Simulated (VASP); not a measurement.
# VASP on CdFe: levels and jobs varied

Several runs on CdFe, each with its own level, job or cell. The steps: relaxation of the start cell, second relaxation, reference run, relaxing cell and atoms (LDA + SOC, cell expanded, through ASE), changed input, core-level energies (r2SCAN + SOC), changed input, a single point (PBE + D2, atoms displaced, through ASE) and relaxing cell and atoms (PBEsol, through ASE). The cell is invented: it takes the structure of a Materials Project entry for MgCd (space group 164 there), with some of its atoms replaced by other elements, volume scaled by an estimate. It may not be a known or stable phase. Left out of this account: 1 further run (relaxation: it ended without a result to show).

Program: VASP 6.6.1. Level of theory: PBE, spin-polarised from a ferromagnetic start; plane waves and PAW (Cd, Fe), in the first sound run; inputs show where later runs differ. Results are calculated unless marked as measured.

## Step 1: The structure

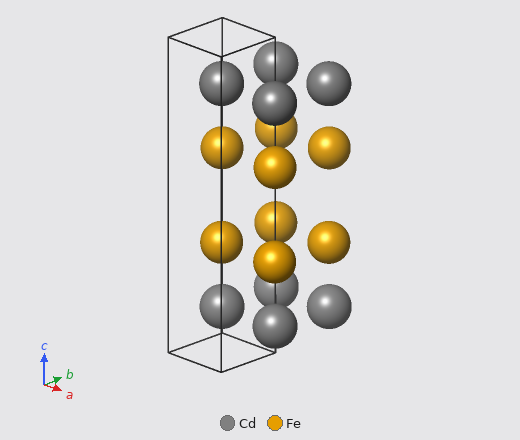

Start, viewed from a free direction; cadmium grey, iron orange. 2×2×1 cells are drawn.

Structure file:

```cif
data_structure
_symmetry_space_group_name_H-M 'P 1'
_symmetry_Int_Tables_number 1
_cell_length_a 2.9059
_cell_length_b 2.9059
_cell_length_c 8.7498
_cell_angle_alpha 90.000
_cell_angle_beta 90.000
_cell_angle_gamma 120.000
_cell_volume 63.99
loop_
_atom_site_label
_atom_site_type_symbol
_atom_site_fract_x
_atom_site_fract_y
_atom_site_fract_z
_atom_site_occupancy
Cd1 Cd 0.66667 0.33333 0.87406 1
Cd2 Cd 0.33333 0.66667 0.12593 1
Fe3 Fe 0.33333 0.66667 0.62897 1
Fe4 Fe 0.66667 0.33333 0.37103 1
```

## Step 2: Relaxation of the start cell

The start need not lie at this functional's minimum. ISIF = 3 frees volume, shape and positions, and EDIFFG sets the threshold on forces and stress at which the search stops. PBE, the usual starting point, adds the gradient of the density.

INCAR

```
SYSTEM = CdFe
PREC = Accurate
ENCUT = 400
EDIFF = 1E-06
NELM = 100
ISMEAR = -1
SIGMA = 0.05
LREAL = .FALSE.
ALGO = Normal
GGA = PE
NBANDS = 28
ISPIN = 2
MAGMOM = 0 0 3 3
LMAXMIX = 4
LORBIT = 11
LWAVE = .FALSE.
LCHARG = .FALSE.
KPAR = 2
IBRION = 2
NSW = 60
ISIF = 3
EDIFFG = -0.01
```

POSCAR

```
CdFe
1.0
    2.9058800000      0.0000000000      0.0000000000
   -1.4529400000      2.5165660000      0.0000000000
    0.0000000000      0.0000000000      8.7497570000
Cd Fe
2 2
Direct
    0.6666666700      0.3333333300      0.8740650000
    0.3333333300      0.6666666700      0.1259350000
    0.3333333300      0.6666666700      0.6289740000
    0.6666666700      0.3333333300      0.3710260000
```

KPOINTS

```
Automatic mesh
0
Gamma
10 10 3
0 0 0
```

Potentials, in the order of the species: Cd and Fe (PBE family, release 64).

The run is started by

```
> mpirun -np 2 vasp_std
```

Output:

```text
[banner, memory and clock lines left out]
running    2 mpi-ranks, on    1 nodes
 distrk:  each k-point on    1 cores,    2 groups
 distr:  one band on    1 cores,    1 groups

 POSCAR found type information on POSCAR CdFe
 POSCAR found :  2 types and       4 ions
 LDA part: xc-table for (Slater+PW92), standard interpolation
 POSCAR, INCAR and KPOINTS ok, starting setup
 FFT: planning ... GRIDC
 FFT: planning ... GRID_SOFT
 FFT: planning ... GRID
 WAVECAR not read
 entering main loop
       N       E                     dE             d eps       ncg     rms          rms(c)
DAV:   1     0.309163251005E+03    0.30916E+03   -0.16161E+04  4032   0.135E+03
DAV:   2     0.486139950578E+00   -0.30868E+03   -0.29217E+03  4056   0.357E+02
DAV:   3    -0.174039341168E+02   -0.17890E+02   -0.17241E+02  4556   0.109E+02
DAV:   4    -0.176752884640E+02   -0.27135E+00   -0.27060E+00  4448   0.134E+01
DAV:   5    -0.176787080210E+02   -0.34196E-02   -0.34185E-02  4484   0.138E+00    0.155E+01
DAV:   6    -0.174448605065E+02    0.23385E+00   -0.21953E+01  4600   0.505E+01    0.152E+01
DAV:   7    -0.159046790631E+02    0.15402E+01   -0.11465E+01  5408   0.331E+01    0.982E+00
DAV:   8    -0.159540229788E+02   -0.49344E-01   -0.45659E-01  4708   0.523E+00    0.533E+00
DAV:   9    -0.158444860879E+02    0.10954E+00   -0.50253E-01  5476   0.738E+00    0.115E+00
DAV:  10    -0.158451691172E+02   -0.68303E-03   -0.22454E-02  4392   0.118E+00    0.503E-01
DAV:  11    -0.158451446039E+02    0.24513E-04   -0.44106E-03  5304   0.683E-01    0.133E-01
DAV:  12    -0.158451436761E+02    0.92775E-06   -0.23869E-04  4748   0.115E-01    0.636E-02
DAV:  13    -0.158451946771E+02   -0.51001E-04   -0.94462E-05  4684   0.735E-02    0.318E-02
DAV:  14    -0.158451941257E+02    0.55137E-06   -0.13253E-05  4424   0.304E-02    0.158E-02
DAV:  15    -0.158451941775E+02   -0.51776E-07   -0.29466E-06  3528   0.142E-02
   1 F= -.15845194E+02 E0= -.15830017E+02  d E =-.158452E+02  mag=     5.6612
 curvature:   0.00 expect dE= 0.000E+00 dE for cont linesearch  0.000E+00
 trial: gam= 0.00000 g(F)=  0.422E+00 g(S)=  0.423E+00 ort = 0.000E+00 (trialstep = 0.100E+01)
 search vector abs. value=  0.846E+00
 bond charge predicted
       N       E                     dE             d eps       ncg     rms          rms(c)
DAV:   1    -0.203839226405E+02   -0.45387E+01   -0.25296E+02  4336   0.145E+02    0.216E+01
DAV:   2    -0.185623678762E+02    0.18216E+01   -0.34950E+01  4684   0.658E+01    0.160E+01
DAV:   3    -0.166567627825E+02    0.19056E+01   -0.10079E+01  5416   0.331E+01    0.106E+01
DAV:   4    -0.163753831630E+02    0.28138E+00   -0.10806E+00  5212   0.992E+00    0.589E+00
DAV:   5    -0.162486099986E+02    0.12677E+00   -0.11807E-01  4892   0.333E+00    0.282E+00
DAV:   6    -0.162491564108E+02   -0.54641E-03   -0.52415E-02  5064   0.238E+00    0.130E+00
DAV:   7    -0.162505266593E+02   -0.13702E-02   -0.97428E-03  4560   0.103E+00    0.660E-01
DAV:   8    -0.162511170014E+02   -0.59034E-03   -0.74289E-03  4688   0.682E-01    0.119E-01
DAV:   9    -0.162511258705E+02   -0.88690E-05   -0.27120E-04  4596   0.137E-01    0.500E-02
DAV:  10    -0.162511306826E+02   -0.48121E-05   -0.13101E-05  4664   0.368E-02    0.219E-02
DAV:  11    -0.162511389413E+02   -0.82587E-05   -0.13387E-05  4832   0.305E-02    0.875E-03
DAV:  12    -0.162511387632E+02    0.17811E-06   -0.27770E-06  2976   0.165E-02
   2 F= -.16251139E+02 E0= -.16231158E+02  d E =-.405945E+00  mag=     5.7871
[... from here on, the cycles between the ionic steps are left out ...]
   3 F= -.16254614E+02 E0= -.16234612E+02  d E =-.409420E+00  mag=     5.8145
   4 F= -.16485375E+02 E0= -.16464965E+02  d E =-.230761E+00  mag=     5.6903
   5 F= -.16527594E+02 E0= -.16505930E+02  d E =-.272979E+00  mag=     5.6012
   6 F= -.16722450E+02 E0= -.16707754E+02  d E =-.194856E+00  mag=     5.3883
   7 F= -.16259223E+02 E0= -.16246783E+02  d E =0.268371E+00  mag=     3.5334
   8 F= -.16800400E+02 E0= -.16788079E+02  d E =-.272806E+00  mag=     5.2566
   9 F= -.16803156E+02 E0= -.16790430E+02  d E =-.275562E+00  mag=     5.2092
  10 F= -.16832000E+02 E0= -.16819501E+02  d E =-.288443E-01  mag=     5.3606
  11 F= -.16840215E+02 E0= -.16827517E+02  d E =-.370592E-01  mag=     5.3180
  12 F= -.16851985E+02 E0= -.16838755E+02  d E =-.117697E-01  mag=     5.2606
  13 F= -.16853616E+02 E0= -.16840192E+02  d E =-.134013E-01  mag=     5.2129
  14 F= -.16854434E+02 E0= -.16841126E+02  d E =-.817430E-03  mag=     5.2203
  15 F= -.16854647E+02 E0= -.16841423E+02  d E =-.103078E-02  mag=     5.2255
  16 F= -.16855151E+02 E0= -.16841943E+02  d E =-.503849E-03  mag=     5.2082
  17 F= -.16855276E+02 E0= -.16842117E+02  d E =-.629177E-03  mag=     5.1905
  18 F= -.16855279E+02 E0= -.16842116E+02  d E =-.631959E-03  mag=     5.1913
  19 F= -.16855252E+02 E0= -.16842064E+02  d E =-.604881E-03  mag=     5.1997
  20 F= -.16855279E+02 E0= -.16842108E+02  d E =-.631728E-03  mag=     5.1937
  21 F= -.16855279E+02 E0= -.16842112E+02  d E =-.631907E-03  mag=     5.1928
 curvature:  -0.87 expect dE=-0.339E-04 dE for cont linesearch -0.655E-07
 ZBRENT: accuracy reached
 trial: gam= 0.04044 g(F)=  0.154E-04 g(S)=  0.235E-04 ort = 0.115E-04 (trialstep = 0.967E+00)
 search vector abs. value=  0.427E-04
 bond charge predicted
       N       E                     dE             d eps       ncg     rms          rms(c)
DAV:   1    -0.168553437384E+02   -0.64593E-04   -0.11941E-02  4132   0.643E-01    0.516E-02
DAV:   2    -0.168553278711E+02    0.15867E-04   -0.14111E-04  5552   0.129E-01    0.271E-02
DAV:   3    -0.168553200536E+02    0.78175E-05   -0.21496E-05  5124   0.454E-02    0.174E-02
DAV:   4    -0.168553157742E+02    0.42794E-05   -0.11612E-05  4512   0.367E-02    0.127E-02
DAV:   5    -0.168553144521E+02    0.13221E-05   -0.28819E-06  3068   0.190E-02    0.367E-03
DAV:   6    -0.168553140057E+02    0.44637E-06   -0.60300E-07  2092   0.647E-03
  22 F= -.16855314E+02 E0= -.16842137E+02  d E =-.350979E-04  mag=     5.1967
 ZBRENT: can't locate minimum, use default step
 trial-energy change:   -0.000035  1 .order   -0.000034   -0.000038   -0.000029
 step:   3.8688(harm=  4.2145)  dis= 0.00259  next Energy=   -16.855362 (dE=-0.829E-04)
 reached required accuracy - stopping structural energy minimisation
```

The job ended after 9.3 min (2 MPI ranks of Intel Xeon 6975P-C (Granite Rapids), shared host; peak memory 0.44 GiB; 19 min of CPU time).

Lines that name or quote the potential files are left out of all logs, and their timing lines are given in words.

OUTCAR, selected parts (step 2):

```text
ion  position               nearest neighbor table
   1  0.667  0.333  0.874-   3 2.72   3 2.72   3 2.72   2 2.77   2 2.77   2 2.77
   2  0.333  0.667  0.126-   4 2.72   4 2.72   4 2.72   1 2.77   1 2.77   1 2.77
   3  0.333  0.667  0.629-   1 2.72   1 2.72   1 2.72   4 2.81   4 2.81   4 2.81
   4  0.667  0.333  0.371-   2 2.72   2 2.72   2 2.72   3 2.81   3 2.81   3 2.81

  LATTYP: Found a hexagonal cell.
 ALAT       =     2.9058800000
 C/A-ratio  =     3.0110524179

 Subroutine GETGRP returns: Found 12 space group operations
 (whereof 12 operations were pure point group operations)

The static configuration has the point symmetry D_3d.

 Found     36 irreducible k-points:

   k-points           NKPTS =     36   k-points in BZ     NKDIM =     36   number of bands    NBANDS=     28

   dimension x,y,z NGX =    20 NGY =   20 NGZ =   60
   dimension x,y,z NGXF=    40 NGYF=   40 NGZF=  120

   ENCUT  =  400.0 eV  29.40 Ry    5.42 a.u.   4.74  4.74 14.27*2*pi/ulx,y,z

   NELECT =      40.0000    total number of electrons

 k-points in reciprocal lattice and weights: Automatic mesh
   0.00000000  0.00000000  0.00000000       0.003
   0.10000000 -0.00000000  0.00000000       0.020
   0.20000000 -0.00000000  0.00000000       0.020
   0.30000000 -0.00000000  0.00000000       0.020
   0.40000000 -0.00000000  0.00000000       0.020
   0.50000000 -0.00000000  0.00000000       0.010
   0.10000000  0.10000000  0.00000000       0.020
   0.20000000  0.10000000  0.00000000       0.040
   0.30000000  0.10000000  0.00000000       0.040
[...]
0.40000000  0.20000000  0.33333333       0.040
   0.30000000  0.30000000  0.33333333       0.040

 average (electrostatic) potential at core
       1 -38.4613       2 -38.4613       3 -45.3914       4 -45.3914

 E-fermi :   3.7055

 spin component 1
 k-point     1 :       0.0000    0.0000    0.0000
  band No.  band energies     occupation
    ...
     19       1.6237      1.00000
     20       2.3021      1.00000
     21       2.3021      1.00000
     22       3.1444      0.99999
     23       3.1444      0.99999
     24       3.7102      0.47671
     25       5.4568      0.00000
     26      14.4830      0.00000
     27      14.5139      0.00000
     28      18.7159      0.00000

 k-point     2 :       0.1000   -0.0000    0.0000
  band No.  band energies     occupation
    ...
     19       1.8259      1.00000
     20       2.2613      1.00000
     21       2.3012      1.00000
     22       2.7163      1.00000
     23       3.1539      0.99998
     24       4.3141      0.00001
     25       5.6388      0.00000
     26      14.6884      0.00000
     27      14.7166      0.00000
     28      16.1446      0.00000

 k-point     3 :       0.2000   -0.0000    0.0000
  band No.  band energies     occupation
    ...
     19       2.0328      1.00000
     20       2.1525      1.00000
     21       2.3352      1.00000
     22       2.4199      1.00000
     23       3.1672      0.99998
     24       5.3551      0.00000
     25       6.1779      0.00000
     26      12.3020      0.00000
     27      14.1811      0.00000
     28      14.6964      0.00000

 k-point     4 :       0.3000   -0.0000    0.0000
  band No.  band energies     occupation
    ...
     19       1.8438      1.00000
     20       2.2635      1.00000
     21       2.4392      1.00000
     22       2.5847      1.00000
     23       3.1651      0.99998
     24       6.6897      0.00000
     25       7.0164      0.00000
     26       8.7096      0.00000
     27      10.7599      0.00000
     28      11.5365      0.00000

 k-point     5 :       0.4000   -0.0000    0.0000
  band No.  band energies     occupation
    ...
     19       2.2681      1.00000
     20       2.5131      1.00000
     21       2.5958      1.00000
     22       3.0149      1.00000
     23       3.1642      0.99998
     24       5.5458      0.00000
     25       7.0627      0.00000
     26       7.8302      0.00000
     27       8.4485      0.00000
     28       9.7934      0.00000

 k-point     6 :       0.5000   -0.0000    0.0000
  band No.  band energies     occupation
    ...
     19       2.4184      1.00000
     20       2.7648      1.00000
     21       2.9855      1.00000
     22       3.1751      0.99998
     23       3.2725      0.99983
     24       4.3803      0.00000
     25       5.9810      0.00000
     26       6.0777      0.00000
     27       9.6702      0.00000
     28      10.9071      0.00000

  Total       -0.0140686     -0.0140686      0.0362074      0.0000000      0.0000000     -0.0000000
  in kB       -0.3349273     -0.3349273      0.8619789      0.0000000      0.0000000     -0.0000000
  external PRESSURE =       0.0640414 kB  Pullay stress =       0.0000000 kB

  energy-cutoff  :      400.00
  volume of cell :       67.30
      direct lattice vectors                 reciprocal lattice vectors
     2.939140503  0.000000000 -0.000000000     0.340235521  0.196435062 -0.000000000
    -1.469570251  2.545370442 -0.000000000    -0.000000000  0.392870124 -0.000000000
    -0.000000000  0.000000000  8.995797956     0.000000000  0.000000000  0.111163012

 POSITION                                       TOTAL-FORCE (eV/Angst)
 -----------------------------------------------------------------------------------
      1.46957      0.84846      7.64145        -0.000000      0.000000      0.006844
     -0.00000      1.69691      1.35435         0.000000     -0.000000     -0.006844
     -0.00000      1.69691      5.32971        -0.000000      0.000000      0.003032
      1.46957      0.84846      3.66609         0.000000     -0.000000     -0.003032
 -----------------------------------------------------------------------------------
    total drift:                                0.000000     -0.000000      0.000000

  FREE ENERGIE OF THE ION-ELECTRON SYSTEM (eV)
  ---------------------------------------------------
  free  energy   TOTEN  =       -16.8553140057 eV

  energy  without entropy=      -16.8289602665  energy(sigma->0) =      -16.84213714

 reached required accuracy - stopping structural energy minimisation

 total charge
# of ion       s       p       d       tot
------------------------------------------
    1        0.536   0.365   9.473  10.374
    2        0.536   0.365   9.473  10.374
    3        0.427   0.379   6.200   7.006
    4        0.427   0.379   6.200   7.006
--------------------------------------------------
tot          1.927   1.488  31.345  34.760

 magnetization (x)
# of ion       s       p       d       tot
------------------------------------------
    1       -0.016  -0.012   0.004  -0.024
    2       -0.016  -0.012   0.004  -0.024
    3       -0.009  -0.025   2.653   2.619
    4       -0.009  -0.025   2.653   2.619
--------------------------------------------------
tot         -0.051  -0.074   5.314   5.189

[... 6 further parts left out ...]
```

CONTCAR:

```
CdFe
   1.00000000000000
     2.9391405025606390    0.0000000000000000   -0.0000000000000000
    -1.4695702512803195    2.5453704417615692   -0.0000000000000000
    -0.0000000000000000    0.0000000000000000    8.9957979564203345
  Cd              Fe
     2     2
Direct
     0.6666666699999979    0.3333333300000021    0.8494461101034474
     0.3333333300000021    0.6666666699999979    0.1505538898965521
     0.3333333300000021    0.6666666699999979    0.5924664534791979
     0.6666666699999979    0.3333333300000021    0.4075335465208018
```

The magnetic state follows from one typed start and may not be the lowest. The k-mesh is coarse for a metal. LASPH is off, so gradient terms of the non-spherical density inside the spheres are left out; for open d or f shells this can shift gaps and moments. The run keeps the 12 symmetry operations of its start, so it cannot find a distortion of lower symmetry.

Relaxation path:

```csv
step,energy less that of the first step (eV),largest force (eV/Å),pressure (GPa),volume (Å³)
1,0.0000,1.6525,6.66,63.99
2,-0.4059,0.9327,-4.69,70.28
3,-0.4094,0.8900,-5.39,70.92
4,-0.6402,0.6793,-1.20,67.26
5,-0.6824,0.6444,2.43,65.10
6,-0.8773,0.6556,2.13,65.59
7,-0.4140,3.2333,4.51,66.99
8,-0.9552,0.1654,2.48,65.95
9,-0.9580,0.3410,2.73,66.04
10,-0.9868,0.0449,-2.50,69.85
11,-0.9950,0.1384,-0.92,68.57
12,-1.0068,0.0728,-0.28,67.82
13,-1.0084,0.0766,0.13,67.40
14,-1.0092,0.0609,-0.10,67.52
15,-1.0095,0.0475,-0.29,67.61
16,-1.0100,0.0275,-0.14,67.44
17,-1.0101,0.0106,0.01,67.27
18,-1.0101,0.0098,0.04,67.28
19,-1.0101,0.0177,-0.03,67.36
20,-1.0101,0.0115,0.00,67.30
21,-1.0101,0.0092,0.01,67.29
22,-1.0101,0.0068,0.01,67.30
```

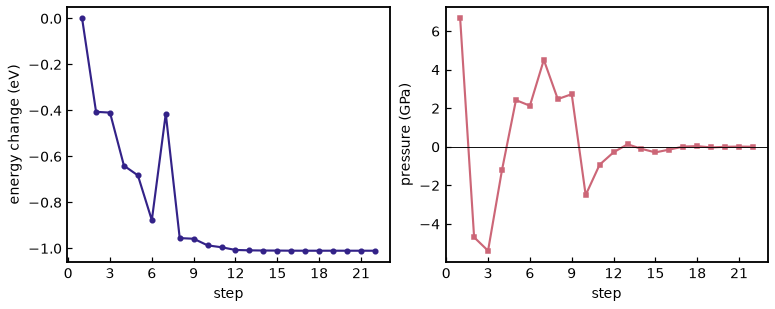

Energy and pressure along the relaxation.

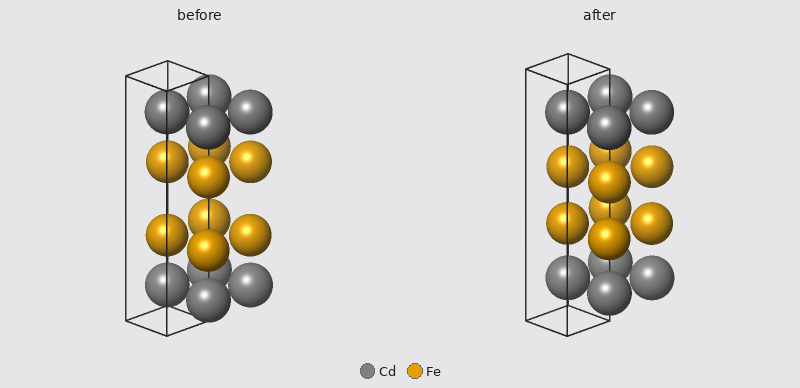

Before and after, at one scale.

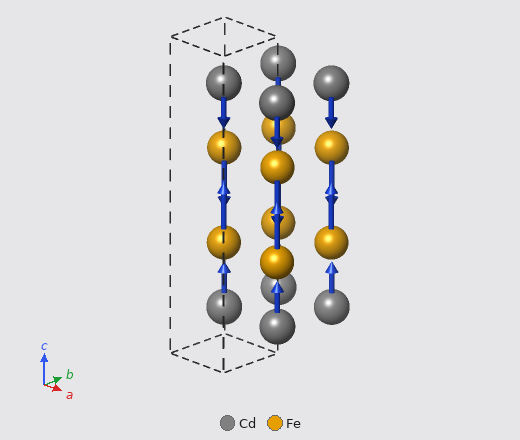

Displacements in the relaxation, exaggerated, measured against the changing cell; the longest in the cell stands for 0.33 Å. 2×2×1 cells are drawn.

```csv
"conventional cell, symmetrised",before,after,change
a (Å),2.906,2.939,+1.1 %
b (Å),2.906,2.939,+1.1 %
c (Å),8.750,8.996,+2.8 %
volume (Å³/atom),16.00,16.82,+5.2 %
```

The atoms that moved most (Å, as changes of fractional coordinates times the final cell):

```csv
atom,dx,dy,dz,length
Fe3,0.000,0.000,-0.328,0.328
Fe4,0.000,0.000,0.328,0.328
Cd2,0.000,0.000,0.221,0.221
Cd1,0.000,0.000,-0.221,0.221
```

Final coordinates:

```xyz
4
Lattice="2.9391 0.0000 0.0000 -1.4696 2.5454 0.0000 0.0000 0.0000 8.9958" Properties=species:S:1:pos:R:3 pbc="T T T"
Cd    1.4696    0.8485    7.6414
Cd    0.0000    1.6969    1.3544
Fe    0.0000    1.6969    5.3297
Fe    1.4696    0.8485    3.6661
```

This step gave:

* electrons: 40
* bands: 28
* irreducible k-points: 36
* symmetry operations: 12
* free energy (TOTEN): -16.86 eV
* energy at zero smearing: -16.84 eV
* Fermi energy: 3.705 eV
* pressure: 0.006404 GPa
* moment of the cell, from the last line of the log: 5.197 μB
* metallic: yes
* SCF cycles over all ionic steps: 193

Spin moment in the PAW sphere by atom:

```csv
atom,spin moment in the PAW sphere (μB)
Cd1,-0.02
Cd2,-0.02
Fe3,2.62
Fe4,2.62
```

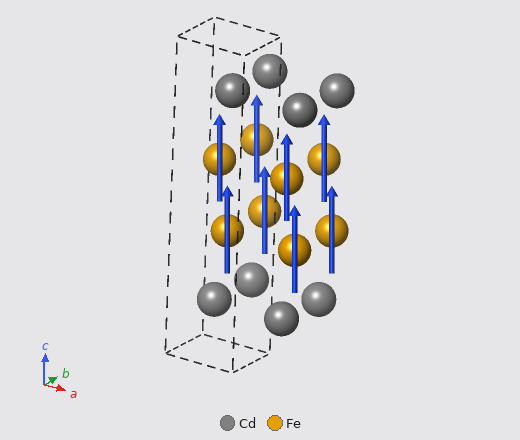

Spin moment in the PAW sphere as arrows, the longest 2.62 μB. Up and down stand for the sign. Arrows give size and sign along the axis of quantisation, drawn up and down the page. 2×2×1 cells are drawn.

It ends with a largest force of 0.007 eV/Å and a pressure of 0.01 GPa.

(Continued in part 2 of 3.)

[Lines on the potential files, build, host, timing and source positions are cut from VASP's logs without a mark.]

[Logs are printed without paths, hosts, clocks, repeated set-up lines and the standing remarks that a program may print on its own settings, such as how far it seeks lower states.]

[Hosts, paths, dates, database ids (printed as entryN), source tags and the programs' standing remarks are cut or masked in the printed files.]

[A measured line is paired with the nearest computed mode of its activity, which favours agreement.]

[In band tables of VASP the shares of atoms and orbitals are scaled to a sum of 1 inside the atoms' spheres.]
